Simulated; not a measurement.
# HfH (quartet): trial inputs and their diagnosis at distance Hf1–H2 = 3.055 Å

3 inputs are run for HfH (quartet) as typed; the log has to tell whether the result can be used and what must change.

Program: an electronic-structure code, Gaussian basis. Level of theory: the settings change from run to run. These are calculated values, not measurements.

33 further runs of the same task are left out: 22 for a known fault of the program, 8 that didn't finish, 3 set aside as unsound or not needed. Runs told in other sessions of the task aren't counted.

## Step 1: The geometry

The geometry derives from a PBE0/def2-TZVP stationary point (not a proven minimum). One bond is set to the value named and the two fragments are kept rigid. No spin-orbit coupling is included. Elements past krypton take def2 core potentials.

2 atoms, charge 0, spin multiplicity 4.

Atoms are counted from 1 here; the program's logs count them from 0.

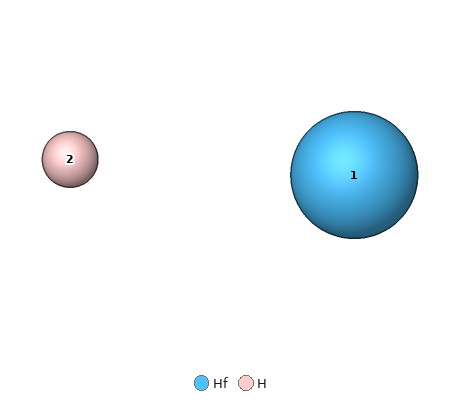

The structure; hafnium blue, hydrogen pink; atoms are numbered from 1 in the order of the file.

Geometry (Å):

| atom | x (Å) | y (Å) | z (Å) |
| --- | --- | --- | --- |
| Hf1 | 0.00000 | 0.00000 | 0.00000 |
| H2 | 0.00000 | 0.00000 | 3.05500 |

## Step 2: Input 1

Input file in.yaml:

```yaml
crystal:
  periodic: [false, false, false]
  atoms:
    - {symbol: Hf, position_ang: [0.000000, 0.000000, 0.000000]}
    - {symbol: H, position_ang: [0.000000, 0.000000, 3.055000]}
basis:
  gaussian: {orbitals: def2-TZVP}
magnetization: {spin_polarized: false, initial_magnetization: 3}
correlation: {method: fic_mrcisd_q, electrons: outside_noble_gas, active_space: {window: {electrons: 5, orbitals: 5}, states: [{multiplicity: 4, irrep: E1u, weights: [1]}]}}
accuracy: high
```

Launch:

```sh
dft run in.yaml --threads 1 --pin off --events-out ev --progress --plain --max-ram 2393MiB
```

Log:

```text
Functional definition: HF
  name "HF"
  cite "Fock, Z. Phys. 61, 126 (1930) doi:10.1007/BF01340294"
  parent pbe
  exchange = exact_x
  correlation = 0
762 factors; integrals over basis functions are off by at most 1.1e-6 eV
mean field evaluation 1: about -1300.6317 eV, gradient 8.5e0 eV
mean field evaluation 2: about -1300.6318 eV, gradient 8.5e0 eV
mean field evaluation 4: about -1301.9127 eV, gradient 2.6e0 eV
mean field evaluation 8: about -1301.9571 eV, gradient 3.5e0 eV
mean field evaluation 16: about -1302.2271 eV, gradient 2.1e-1 eV
mean field evaluation 32: about -1302.2298 eV, gradient 2.0e-7 eV
mean field evaluation 64: about -1302.3179 eV, gradient 1.9e-8 eV
mean field evaluation 96: about -1302.3181 eV, gradient 1.5e-2 eV
mean field evaluation 128: about -1302.2456 eV, gradient 8.5e-9 eV
mean field evaluation 160: about -1302.3372 eV, gradient 2.1e-3 eV
mean field evaluation 192: about -1302.3988 eV, gradient 4.4e-4 eV
mean field evaluation 224: about -1302.4015 eV, gradient 1.0e-1 eV
mean field evaluation 256: about -1302.2631 eV, gradient 2.2e0 eV
mean field evaluation 288: about -1302.0233 eV, gradient 1.1e0 eV
mean field evaluation 320: about -1302.3988 eV, gradient 1.7e-8 eV
mean field evaluation 352: about -1302.4230 eV, gradient 2.3e-3 eV
mean field -1302.42298954 eV, -47.8631620517 hartree, gradient 5.0e-8 eV, S^2 3.750000; 28 other end points of the search recorded, 0 dependent functions left out
reference -1302.31809097 eV, -47.8593071003 hartree; 8, 5 occupied and 38, 41 virtual orbitals, 762 factors
Error: the irrep E1u is not accepted for these orbitals, which take A1, B1, B2, A2, or 1 to 4
```

Wall time 3.5 s (1 thread of Arm Neoverse V2, shared host).

**Diagnosis.** The run stopped with an error. The symmetry label isn't among those of the (sub)group in which the program labels its orbitals. Cure: name an irrep that the log lists.

## Step 3: Input 2

Input file in.yaml:

```yaml
crystal:
  periodic: [false, false, false]
  atoms:
    - {symbol: Hf, position_ang: [0.000000, 0.000000, 0.000000]}
    - {symbol: H, position_ang: [0.000000, 0.000000, 3.055000]}
basis:
  gaussian: {orbitals: def2-TZVP}
correlation: {method: fic_mrcisd_q, electrons: outside_noble_gas, active_space: {window: {electrons: 5, orbitals: 5}}}
magnetization: {spin_polarized: true, initial_magnetization: 3}
```

Launched as before.

Log:

```text
Error: invalid value for `correlation.active_space`: it starts from restricted Hartree–Fock orbitals; set hamiltonian.xc: hf without magnetization.spin_polarized
```

Run time: 0.03 s. Hardware: 1 thread of Arm Neoverse V2, shared host.

What is wrong: The run was refused. An active space is asked on unrestricted orbitals. Fix: drop spin_polarized: true.

## Step 4: Input 3

Input file in.yaml:

```yaml
crystal:
  periodic: [false, false, false]
  atoms:
    - {symbol: Hf, position_ang: [0.000000, 0.000000, 0.000000]}
    - {symbol: H, position_ang: [0.000000, 0.000000, 3.055000]}
basis:
  gaussian: {orbitals: def2-TZVP}
magnetization: {spin_polarized: false, initial_magnetization: 3}
correlation: {method: fic_mrcisd_q, electrons: outside_noble_gas, active_space: {window: {electrons: 5, orbitals: 5}, places: [1, 2]}}
```

The command is unchanged.

Log:

```text
Error: invalid value for `correlation.active_space`: name one of window, places and ras
```

Wall time 0.03 s (1 thread of Arm Neoverse V2, shared host).

**Diagnosis.** The run was refused. The active space is defined twice. Cure: keep one definition.

## Step 5: How the runs ended

| input | level | ended | cause | time |
| --- | --- | --- | --- | --- |
| 1 | MRCISD+Q(5,5)/def2-TZVP | stopped by an error | the symmetry label isn't among those of the (sub)group in which the program labels its orbitals | 3.5 s |
| 2 | MRCISD+Q(5,5)/def2-TZVP | refused | an active space is asked on unrestricted orbitals | 0.03 s |
| 3 | MRCISD+Q(5,5)/def2-TZVP | refused | the active space is defined twice | 0.03 s |

1 stopped by an error, 2 refused.
